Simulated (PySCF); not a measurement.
# ClNO (nitrosyl chloride) at RPA/STO-6G

What is the energy change on altering one bond length of ClNO (nitrosyl chloride) at RPA/STO-6G? 

The calculation is run with PySCF 2.14.0.

**What was measured.**

NIST CCCBDB quotes, for the gas: dipole moment 1.9 D.

The session ends by setting its results against them.

## (1) The system as given

ClNO: 3 atoms, total charge 0, spin state singlet. SMILES: `O=NCl`. The shape is that of a PBE0-D4/def2-TZVP optimisation.

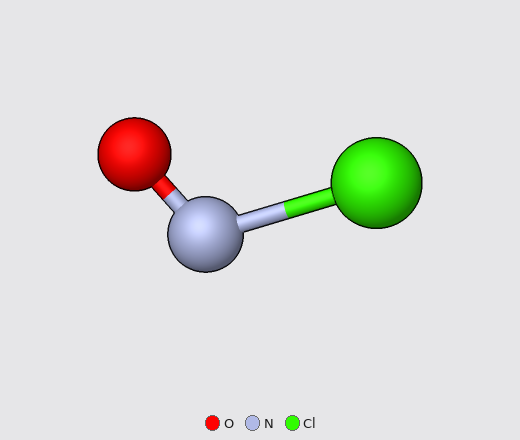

Viewed from a chosen angle; oxygen red, nitrogen light blue, chlorine green.

## (2) A single-point energy at RPA/STO-6G

Input file calc.py:

```python
# nitrosyl chloride
from pyscf import gto
from pyscf.gw.rpa import RPA

mol = gto.M(
    atom='''
O      1.889877    -0.639351     0.971092
N      0.098360    -1.132985    -0.067728
Cl    -1.988238     1.772374    -0.903365
''',
    unit='bohr',
    verbose=4,
    basis='sto-6g',
    spin=0,
    max_memory=1860,
)

mf = mol.RHF()
mf.conv_tol = 1e-10
mf.kernel()
if not mf.converged:
    mf = mf.newton().run(mf.mo_coeff, mf.mo_occ)

rpa = RPA(mf, frozen=7)
rpa.kernel()
e_exx = mf.e_tot
e_final = e_exx + rpa.e_corr
print('E = %.10f Eh' % e_final)
```

Run with:

```bash
OMP_NUM_THREADS=1 python calc.py
```

The program printed:

```text
PySCF version 2.14.0

[INPUT] num. atoms = 3
[INPUT] num. electrons = 32
[INPUT] charge = 0
[INPUT] spin (= nelec alpha-beta = 2S) = 0
[INPUT] symmetry False subgroup None
[INPUT] Mole.unit = bohr
[INPUT] Symbol           X                Y                Z      unit          X                Y                Z       unit  Magmom
[INPUT]  1 O      1.000079839842  -0.338329978979   0.513879756107 AA    1.889877000000  -0.639351000000   0.971092000000 Bohr   0.0
[INPUT]  2 N      0.052049870466  -0.599549842314  -0.035840114141 AA    0.098360000000  -1.132985000000  -0.067728000000 Bohr   0.0
[INPUT]  3 Cl    -1.052130239485   0.937899930027  -0.478040171143 AA   -1.988238000000   1.772374000000  -0.903365000000 Bohr   0.0

nuclear repulsion = 86.249467169815
number of shells = 11
number of NR pGTOs = 114
number of NR cGTOs = 19
basis = sto-6g
ecp = {}

[... 41 lines left out ...]
converged SCF energy = -586.697505079781
[... 10 lines left out ...]
WARN: Even tempered Gaussians are generated as DF auxbasis for  O N Cl
[... 11 lines left out ...]
E = -586.8478701970 Eh
```

Wall time 1.1 s (1 thread of Arm Neoverse V1, shared host); peak memory 0.12 GiB.

## (3) The distorted shape at the same level

Input file run.py:

```python
from pyscf import gto, scf
from pyscf.gw.rpa import RPA

mol = gto.M(
    atom='''
O      3.559146    -2.963625     1.639598
N      1.767629    -3.457260     0.600778
Cl    -1.988238     1.772374    -0.903365
''',
    basis='sto-6g',
    verbose=4,
    spin=0,
    max_memory=1860,
    unit='bohr',
)

mf = scf.RHF(mol)
mf.conv_tol = 1e-10
mf.kernel()
if not mf.converged:
    mf = mf.newton().run(mf.mo_coeff, mf.mo_occ)

rpa = RPA(mf, frozen=7)
rpa.kernel()
e_exx = mf.e_tot
e_final = e_exx + rpa.e_corr
print(f'total energy: {e_final:.8f} hartree')
```

Run with:

```bash
OMP_NUM_THREADS=1 python run.py
```

The program printed:

```text
PySCF version 2.14.0

[INPUT] num. atoms = 3
[INPUT] num. electrons = 32
[INPUT] charge = 0
[INPUT] spin (= nelec alpha-beta = 2S) = 0
[INPUT] symmetry False subgroup None
[INPUT] Mole.unit = bohr
[INPUT] Symbol           X                Y                Z      unit          X                Y                Z       unit  Magmom
[INPUT]  1 O      1.883418953537  -1.568282811713   0.867637896670 AA    3.559146000000  -2.963625000000   1.639598000000 Bohr   0.0
[INPUT]  2 N      0.935388984161  -1.829503204225   0.317918026422 AA    1.767629000000  -3.457260000000   0.600778000000 Bohr   0.0
[INPUT]  3 Cl    -1.052130239485   0.937899930027  -0.478040171143 AA   -1.988238000000   1.772374000000  -0.903365000000 Bohr   0.0

nuclear repulsion = 61.9079724677874
number of shells = 11
number of NR pGTOs = 114
number of NR cGTOs = 19
basis = sto-6g
ecp = {}

[... 77 lines left out ...]
converged SCF energy = -586.537262327386
[... 10 lines left out ...]
WARN: Even tempered Gaussians are generated as DF auxbasis for  Cl N O
[... 11 lines left out ...]
total energy: -586.75004938 hartree
```

It took 1.1 s on 1 thread of Arm Neoverse V1, shared host; peak memory 0.12 GiB.

## (4) Results

Level: RPA/STO-6G, 7 core orbitals frozen.

| quantity | value |
| --- | --- |
| first shape: total energy | -586.84787 Eh |
| first shape: dipole moment (Hartree–Fock density) | 2.29 D |
| first shape: HOMO energy (Hartree–Fock orbitals) | -9.63 eV |
| first shape: LUMO energy (Hartree–Fock orbitals) | 3.79 eV |
| first shape: HOMO–LUMO gap (Hartree–Fock orbitals) | 13.42 eV |
| first shape: RPA correlation energy (valence) | -150.4 mEh |
| distorted shape: total energy | -586.75005 Eh |
| distorted shape: dipole moment (Hartree–Fock density) | 8.09 D |
| distorted shape: HOMO energy (Hartree–Fock orbitals) | -5.71 eV |
| distorted shape: LUMO energy (Hartree–Fock orbitals) | -1.24 eV |
| distorted shape: HOMO–LUMO gap (Hartree–Fock orbitals) | 4.48 eV |
| distorted shape: RPA correlation energy (valence) | -212.8 mEh |
| energy change with the N2–Cl3 bond stretched from 1.944 to 3.499 Å | 2.662 eV |

**Reading.** One bond (distorted shape) is far stretched, which a spin-restricted single reference describes badly; a broken-symmetry solution may lie lower. With the N2–Cl3 bond stretched from 1.944 to 3.499 Å the energy rises by 2.66 eV (257 kJ/mol). The first shape isn't relaxed at this level, so the change isn't measured from a minimum. A restricted reference can't describe the breaking bond well at this length. Mulliken charges (first shape) of the mean-field density run from -0.22 on Cl3 to +0.22 on N2. The measured dipole moment is 1.90 D (NIST CCCBDB); the computed value is 0.39 D (20 %) too high.
